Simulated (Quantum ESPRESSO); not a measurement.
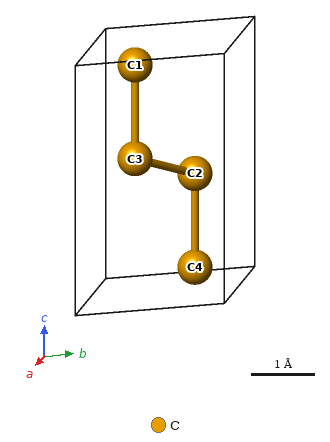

**Figure 1.** The structure (ball-and-stick view of the cell of the calculation, seen slightly off an axis; atoms are numbered from 1 in the order of the input).

Band-structure run of C (part 1 of 2)

C (4 atoms in the cell), computed with Kohn-Sham DFT of a periodic cell, PBEsol, GBRV 1.5 PBEsol, no spin polarisation (Quantum ESPRESSO 7.5).

The structure derives from an entry of the Crystallography Open Database.

Input file:
```
&CONTROL
  calculation = 'scf'
  prefix = 'pwscf'
  outdir = './tmp'
  pseudo_dir = './pseudo'
  tprnfor = .true.
  tstress = .true.
  disk_io = 'low'
/
&SYSTEM
  ibrav = 0
  celldm(1) = 8
  nat = 4
  ntyp = 1
  ecutwfc = 45
  ecutrho = 360
  nbnd = 14
  occupations = 'smearing'
  smearing = 'fd'
  degauss = 0.00367493
/
&ELECTRONS
  conv_thr = 8d-10
  electron_maxstep = 120
  mixing_beta = 0.5
/
ATOMIC_SPECIES
C     12.0110 c_pbesol_v1.2.uspp.F.UPF
CELL_PARAMETERS alat
  0.5957597823648   0.0000000000000   0.0000000000000
 -0.2978798911824   0.5159431060846   0.0000000000000
  0.0000000000000   0.0000000000000   0.9728782521105
ATOMIC_POSITIONS crystal
C      0.6666666667    0.3333333333    0.9375000000
C      0.3333333333    0.6666666667    0.4375000000
C      0.6666666667    0.3333333333    0.5625000000
C      0.3333333333    0.6666666667    0.0625000000
K_POINTS automatic
12 12 7 0 0 0
```

File bands.in:
```
&CONTROL
  calculation = 'bands'
  prefix = 'pwscf'
  outdir = './tmp'
  pseudo_dir = './pseudo'
  disk_io = 'low'
  verbosity = 'high'
/
&SYSTEM
  ibrav = 0
  celldm(1) = 8
  nat = 4
  ntyp = 1
  ecutwfc = 45
  ecutrho = 360
  nbnd = 14
  occupations = 'smearing'
  smearing = 'fd'
  degauss = 0.00367493
/
&ELECTRONS
  conv_thr = 1d-08
  electron_maxstep = 120
  mixing_beta = 0.5
  diago_full_acc = .true.
  startingwfc = 'random'
/
ATOMIC_SPECIES
C     12.0110 c_pbesol_v1.2.uspp.F.UPF
CELL_PARAMETERS alat
  0.5957597823648   0.0000000000000   0.0000000000000
 -0.2978798911824   0.5159431060846   0.0000000000000
  0.0000000000000   0.0000000000000   0.9728782521105
ATOMIC_POSITIONS crystal
C      0.6666666667    0.3333333333    0.9375000000
C      0.3333333333    0.6666666667    0.4375000000
C      0.6666666667    0.3333333333    0.5625000000
C      0.3333333333    0.6666666667    0.0625000000
K_POINTS crystal
60
 0.0000000000  0.0000000000  0.0000000000 1
 0.0625000000  0.0000000000  0.0000000000 1
 0.1250000000  0.0000000000  0.0000000000 1
 0.1875000000  0.0000000000  0.0000000000 1
 0.2500000000  0.0000000000  0.0000000000 1
 0.3125000000  0.0000000000  0.0000000000 1
 0.3750000000  0.0000000000  0.0000000000 1
 0.4375000000  0.0000000000  0.0000000000 1
 0.5000000000  0.0000000000  0.0000000000 1
 0.4583333333  0.0833333333  0.0000000000 1
 0.4166666667  0.1666666667  0.0000000000 1
 0.3750000000  0.2500000000  0.0000000000 1
 0.3333333333  0.3333333333  0.0000000000 1
 0.2962962963  0.2962962963  0.0000000000 1
 0.2592592593  0.2592592593  0.0000000000 1
 0.2222222222  0.2222222222  0.0000000000 1
 0.1851851852  0.1851851852  0.0000000000 1
 0.1481481481  0.1481481481  0.0000000000 1
 0.1111111111  0.1111111111  0.0000000000 1
 0.0740740741  0.0740740741  0.0000000000 1
 0.0370370370  0.0370370370  0.0000000000 1
 0.0000000000  0.0000000000  0.0000000000 1
 0.0000000000  0.0000000000  0.1250000000 1
 0.0000000000  0.0000000000  0.2500000000 1
 0.0000000000  0.0000000000  0.3750000000 1
 0.0000000000  0.0000000000  0.5000000000 1
 0.0625000000  0.0000000000  0.5000000000 1
 0.1250000000  0.0000000000  0.5000000000 1
 0.1875000000  0.0000000000  0.5000000000 1
 0.2500000000  0.0000000000  0.5000000000 1
 0.3125000000  0.0000000000  0.5000000000 1
 0.3750000000  0.0000000000  0.5000000000 1
 0.4375000000  0.0000000000  0.5000000000 1
 0.5000000000  0.0000000000  0.5000000000 1
 0.4666666667  0.0666666667  0.5000000000 1
 0.4333333333  0.1333333333  0.5000000000 1
 0.4000000000  0.2000000000  0.5000000000 1
 0.3666666667  0.2666666667  0.5000000000 1
 0.3333333333  0.3333333333  0.5000000000 1
 0.3000000000  0.3000000000  0.5000000000 1
 0.2666666667  0.2666666667  0.5000000000 1
 0.2333333333  0.2333333333  0.5000000000 1
 0.2000000000  0.2000000000  0.5000000000 1
 0.1666666667  0.1666666667  0.5000000000 1
 0.1333333333  0.1333333333  0.5000000000 1
 0.1000000000  0.1000000000  0.5000000000 1
 0.0666666667  0.0666666667  0.5000000000 1
 0.0333333333  0.0333333333  0.5000000000 1
 0.0000000000  0.0000000000  0.5000000000 1
 0.5000000000  0.0000000000  0.5000000000 1
 0.5000000000  0.0000000000  0.4000000000 1
 0.5000000000  0.0000000000  0.3000000000 1
 0.5000000000  0.0000000000  0.2000000000 1
 0.5000000000  0.0000000000  0.1000000000 1
 0.5000000000  0.0000000000  0.0000000000 1
 0.3333333333  0.3333333333  0.0000000000 1
 0.3333333333  0.3333333333  0.1250000000 1
 0.3333333333  0.3333333333  0.2500000000 1
 0.3333333333  0.3333333333  0.3750000000 1
 0.3333333333  0.3333333333  0.5000000000 1
```

Hardware: 2 threads of AMD EPYC (Zen 3), 200 GiB of memory available, shared host.

Command:
```bash
OMP_NUM_THREADS=1 mpirun -n 2 pw.x -nk 2 -in pw.in > pw.out
OMP_NUM_THREADS=1 mpirun -n 2 pw.x -nk 2 -in bands.in > bands.out
```

The program's output:
```
This program is part of the open-source Quantum ESPRESSO suite
     for quantum simulation of materials; please cite
         "P. Giannozzi et al., J. Phys.:Condens. Matter 21 395502 (2009);
         "P. Giannozzi et al., J. Phys.:Condens. Matter 29 465901 (2017);
         "P. Giannozzi et al., J. Chem. Phys. 152 154105 (2020);
          URL
     in publications or presentations arising from this work. More details at

     Message from routine setup:
     using ibrav=0 with symmetry is DISCOURAGED, use correct ibrav instead

     K-points division:     npool     =       2
     Subspace diagonalization in iterative solution of the eigenvalue problem:
     a serial algorithm will be used

     G-vector sticks info
     --------------------
     sticks:   dense  smooth     PW     G-vecs:    dense   smooth      PW
     Sum         559     283     91                17657     6303    1129

     Using Slab Decomposition

     bravais-lattice index     =            0
     lattice parameter (alat)  =       8.0000  a.u.
     unit-cell volume          =     153.1093 (a.u.)^3
     number of atoms/cell      =            4
     number of atomic types    =            1
     number of electrons       =        16.00
     number of Kohn-Sham states=           14
     kinetic-energy cutoff     =      45.0000  Ry
     charge density cutoff     =     360.0000  Ry
     scf convergence threshold =      8.0E-10
     mixing beta               =       0.5000
     number of iterations used =            8  plain     mixing
     Exchange-correlation= SLA  PW   PSX  PSC
                           (   1   4  10   8   0   0   0)

     celldm(1)=   8.000000  celldm(2)=   0.000000  celldm(3)=   0.000000
     celldm(4)=   0.000000  celldm(5)=   0.000000  celldm(6)=   0.000000

     crystal axes: (cart. coord. in units of alat)
               a(1) = (   0.595760   0.000000   0.000000 )
               a(2) = (  -0.297880   0.515943   0.000000 )
               a(3) = (   0.000000   0.000000   0.972878 )

     reciprocal axes: (cart. coord. in units 2 pi/alat)
               b(1) = (  1.678529  0.969099 -0.000000 )
               b(2) = (  0.000000  1.938198  0.000000 )
               b(3) = (  0.000000 -0.000000  1.027878 )

     PseudoPot. # 1 for C  read from file:
     c_pbesol_v1.2.uspp.F.UPF
     Pseudo is Ultrasoft + core correction, Zval =  4.0
     Generated by new atomic code, or converted to UPF format
     Using radial grid of  721 points,  4 beta functions with:
                l(1) =   0
                l(2) =   0
                l(3) =   1
                l(4) =   1
     Q(r) pseudized with  8 coefficients,  rinner =    1.100   1.100   1.100

     atomic species   valence    mass     pseudopotential
     C                 4.00    12.01100     C ( 1.00)

     24 Sym. Ops., with inversion, found (12 have fractional translation)

   Cartesian axes

     site n.     atom                  positions (alat units)
         1        C      tau(   1) = (   0.2978799   0.1719810   0.9120734  )
         2        C      tau(   2) = (  -0.0000000   0.3439621   0.4256342  )
         3        C      tau(   3) = (   0.2978799   0.1719810   0.5472440  )
         4        C      tau(   4) = (  -0.0000000   0.3439621   0.0608049  )

     number of k points=    76  Fermi-Dirac smearing, width (Ry)=  0.0037
                       cart. coord. in units 2pi/alat
        k(    1) = (   0.0000000   0.0000000   0.0000000), wk =   0.0019841
        k(    2) = (   0.0000000   0.0000000   0.1468397), wk =   0.0039683
        k(    3) = (   0.0000000   0.0000000   0.2936794), wk =   0.0039683
        k(    4) = (   0.0000000   0.0000000   0.4405191), wk =   0.0039683
        k(    5) = (   0.0000000   0.1615165   0.0000000), wk =   0.0119048
        k(    6) = (   0.0000000   0.1615165   0.1468397), wk =   0.0238095
        k(    7) = (   0.0000000   0.1615165   0.2936794), wk =   0.0238095
        k(    8) = (   0.0000000   0.1615165   0.4405191), wk =   0.0238095
        k(    9) = (   0.0000000   0.3230330   0.0000000), wk =   0.0119048
        k(   10) = (   0.0000000   0.3230330   0.1468397), wk =   0.0238095
        k(   11) = (   0.0000000   0.3230330   0.2936794), wk =   0.0238095
        k(   12) = (   0.0000000   0.3230330   0.4405191), wk =   0.0238095
        k(   13) = (   0.0000000   0.4845496   0.0000000), wk =   0.0119048
        k(   14) = (   0.0000000   0.4845496   0.1468397), wk =   0.0238095
        k(   15) = (   0.0000000   0.4845496   0.2936794), wk =   0.0238095
        k(   16) = (   0.0000000   0.4845496   0.4405191), wk =   0.0238095
        k(   17) = (   0.0000000   0.6460661   0.0000000), wk =   0.0119048
        k(   18) = (   0.0000000   0.6460661   0.1468397), wk =   0.0238095
        k(   19) = (   0.0000000   0.6460661   0.2936794), wk =   0.0238095
        k(   20) = (   0.0000000   0.6460661   0.4405191), wk =   0.0238095
        k(   21) = (   0.0000000   0.8075826   0.0000000), wk =   0.0119048
        k(   22) = (   0.0000000   0.8075826   0.1468397), wk =   0.0238095
        k(   23) = (   0.0000000   0.8075826   0.2936794), wk =   0.0238095
        k(   24) = (   0.0000000   0.8075826   0.4405191), wk =   0.0238095
        k(   25) = (   0.0000000  -0.9690991   0.0000000), wk =   0.0059524
        k(   26) = (   0.0000000  -0.9690991   0.1468397), wk =   0.0119048
        k(   27) = (   0.0000000  -0.9690991   0.2936794), wk =   0.0119048
        k(   28) = (   0.0000000  -0.9690991   0.4405191), wk =   0.0119048
        k(   29) = (   0.1398774   0.2422748   0.0000000), wk =   0.0119048
        k(   30) = (   0.1398774   0.2422748   0.1468397), wk =   0.0238095
        k(   31) = (   0.1398774   0.2422748   0.2936794), wk =   0.0238095
        k(   32) = (   0.1398774   0.2422748   0.4405191), wk =   0.0238095
        k(   33) = (   0.1398774   0.4037913   0.0000000), wk =   0.0238095
        k(   34) = (   0.1398774   0.4037913   0.1468397), wk =   0.0476190
        k(   35) = (   0.1398774   0.4037913   0.2936794), wk =   0.0476190
        k(   36) = (   0.1398774   0.4037913   0.4405191), wk =   0.0476190
        k(   37) = (   0.1398774   0.5653078   0.0000000), wk =   0.0238095
        k(   38) = (   0.1398774   0.5653078   0.1468397), wk =   0.0476190
        k(   39) = (   0.1398774   0.5653078   0.2936794), wk =   0.0476190
        k(   40) = (   0.1398774   0.5653078   0.4405191), wk =   0.0476190
        k(   41) = (   0.1398774   0.7268243   0.0000000), wk =   0.0238095
        k(   42) = (   0.1398774   0.7268243   0.1468397), wk =   0.0476190
        k(   43) = (   0.1398774   0.7268243   0.2936794), wk =   0.0476190
        k(   44) = (   0.1398774   0.7268243   0.4405191), wk =   0.0476190
        k(   45) = (   0.1398774   0.8883408   0.0000000), wk =   0.0238095
        k(   46) = (   0.1398774   0.8883408   0.1468397), wk =   0.0476190
        k(   47) = (   0.1398774   0.8883408   0.2936794), wk =   0.0476190
        k(   48) = (   0.1398774   0.8883408   0.4405191), wk =   0.0476190
        k(   49) = (   0.2797548   0.4845496   0.0000000), wk =   0.0119048
        k(   50) = (   0.2797548   0.4845496   0.1468397), wk =   0.0238095
        k(   51) = (   0.2797548   0.4845496   0.2936794), wk =   0.0238095
        k(   52) = (   0.2797548   0.4845496   0.4405191), wk =   0.0238095
        k(   53) = (   0.2797548   0.6460661   0.0000000), wk =   0.0238095
        k(   54) = (   0.2797548   0.6460661   0.1468397), wk =   0.0476190
        k(   55) = (   0.2797548   0.6460661   0.2936794), wk =   0.0476190
        k(   56) = (   0.2797548   0.6460661   0.4405191), wk =   0.0476190
        k(   57) = (   0.2797548   0.8075826   0.0000000), wk =   0.0238095
        k(   58) = (   0.2797548   0.8075826   0.1468397), wk =   0.0476190
        k(   59) = (   0.2797548   0.8075826   0.2936794), wk =   0.0476190
        k(   60) = (   0.2797548   0.8075826   0.4405191), wk =   0.0476190
        k(   61) = (   0.2797548   0.9690991   0.0000000), wk =   0.0119048
        k(   62) = (   0.2797548   0.9690991   0.1468397), wk =   0.0238095
        k(   63) = (   0.2797548   0.9690991   0.2936794), wk =   0.0238095
        k(   64) = (   0.2797548   0.9690991   0.4405191), wk =   0.0238095
        k(   65) = (   0.4196322   0.7268243   0.0000000), wk =   0.0119048
        k(   66) = (   0.4196322   0.7268243   0.1468397), wk =   0.0238095
        k(   67) = (   0.4196322   0.7268243   0.2936794), wk =   0.0238095
        k(   68) = (   0.4196322   0.7268243   0.4405191), wk =   0.0238095
        k(   69) = (   0.4196322   0.8883408   0.0000000), wk =   0.0238095
        k(   70) = (   0.4196322   0.8883408   0.1468397), wk =   0.0476190
        k(   71) = (   0.4196322   0.8883408   0.2936794), wk =   0.0476190
        k(   72) = (   0.4196322   0.8883408   0.4405191), wk =   0.0476190
        k(   73) = (   0.5595096   0.9690991   0.0000000), wk =   0.0039683
        k(   74) = (   0.5595096   0.9690991   0.1468397), wk =   0.0079365
        k(   75) = (   0.5595096   0.9690991   0.2936794), wk =   0.0079365
        k(   76) = (   0.5595096   0.9690991   0.4405191), wk =   0.0079365

     Dense  grid:    17657 G-vectors     FFT dimensions: (  30,  30,  48)

     Smooth grid:     6303 G-vectors     FFT dimensions: (  24,  24,  36)

     Initial potential from superposition of free atoms

     starting charge      15.9998, renormalised to      16.0000
     Starting wfcs are   16 randomized atomic wfcs

     Self-consistent Calculation

     iteration #  1     ecut=    45.00 Ry     beta= 0.50
     Davidson diagonalization with overlap
     ethr =  1.00E-02,  avg # of iterations =  2.6

     total energy              =     -45.88909863 Ry
     estimated scf accuracy    <       0.23123722 Ry

     iteration #  2     ecut=    45.00 Ry     beta= 0.50
     Davidson diagonalization with overlap
     ethr =  1.45E-03,  avg # of iterations =  1.0

     total energy              =     -45.88305901 Ry
     estimated scf accuracy    <       0.03262680 Ry

     iteration #  3     ecut=    45.00 Ry     beta= 0.50
     Davidson diagonalization with overlap
     ethr =  2.04E-04,  avg # of iterations =  2.4

     total energy              =     -45.88630443 Ry
     estimated scf accuracy    <       0.00029954 Ry

     iteration #  4     ecut=    45.00 Ry     beta= 0.50
     Davidson diagonalization with overlap
     ethr =  1.87E-06,  avg # of iterations =  5.6

     total energy              =     -45.88636994 Ry
     estimated scf accuracy    <       0.00001293 Ry

     iteration #  5     ecut=    45.00 Ry     beta= 0.50
     Davidson diagonalization with overlap
     ethr =  8.08E-08,  avg # of iterations =  2.0

     total energy              =     -45.88637225 Ry
     estimated scf accuracy    <       0.00000049 Ry

     iteration #  6     ecut=    45.00 Ry     beta= 0.50
     Davidson diagonalization with overlap
     ethr =  3.04E-09,  avg # of iterations =  1.8

     total energy              =     -45.88637228 Ry
     estimated scf accuracy    <       0.00000003 Ry

     iteration #  7     ecut=    45.00 Ry     beta= 0.50
     Davidson diagonalization with overlap
     ethr =  2.18E-10,  avg # of iterations =  2.0

     total energy              =     -45.88637228 Ry
     estimated scf accuracy    <          1.2E-09 Ry

     iteration #  8     ecut=    45.00 Ry     beta= 0.50
     Davidson diagonalization with overlap
     ethr =  7.34E-12,  avg # of iterations =  2.0

     End of self-consistent calculation

          k = 0.0000 0.0000 0.0000 (   785 PWs)   bands (ev):

    -8.2023  -2.3043  -0.1675  10.3299  10.3299  13.1650  13.6274  13.6274
    18.3166  18.3166  19.4025  21.2579  23.1072  23.1072

          k = 0.0000 0.0000 0.1468 (   767 PWs)   bands (ev):

    -8.0602  -3.3128   1.0782  10.4441  10.4441  12.3260  13.3598  13.3598
    18.6010  18.6010  19.7599  21.2457  22.8369  22.8369

          k = 0.0000 0.0000 0.2937 (   767 PWs)   bands (ev):

    -7.6352  -4.7258   3.1917  10.3729  10.7786  10.7786  12.7264  12.7264
    19.3061  19.3061  20.3763  21.1978  22.1315  22.1315

          k = 0.0000 0.0000 0.4405 (   778 PWs)   bands (ev):

    -6.9306  -5.9546   5.5473   7.9992  11.3093  11.3093  11.9882  11.9882
    20.2172  20.2172  20.8293  21.0798  21.2001  21.2001

          k = 0.0000 0.1615 0.0000 (   767 PWs)   bands (ev):

    -8.0317  -2.1512  -0.0091   9.4753   9.9785  12.8831  12.9154  13.3176
    18.4287  18.7775  19.7069  21.8077  23.2549  23.6511

          k = 0.0000 0.1615 0.1468 (   765 PWs)   bands (ev):

    -7.8899  -3.1535   1.2268   9.5921  10.0946  12.1007  12.6951  13.0523
    18.6202  19.0661  20.0411  21.7837  22.9788  23.3810

          k = 0.0000 0.1615 0.2937 (   769 PWs)   bands (ev):

    -7.4654  -4.5618   3.3236   9.9270  10.3345  10.4354  12.0024  12.4159
    19.2396  19.7895  20.6100  21.6893  22.2994  22.6729

          k = 0.0000 0.1615 0.4405 (   775 PWs)   bands (ev):

    -6.7620  -5.7877   5.6509   8.0491  10.4950  10.9762  11.2094  11.6673
    20.0996  20.7267  20.8282  21.4888  21.6860  21.7305
```

The PBEsol band structure behind this (4 atoms in its input) needed 19 s (wall time) on 2 MPI ranks of AMD EPYC 7R43 (Zen 3). The machine was shared with other jobs, which can slow a run.
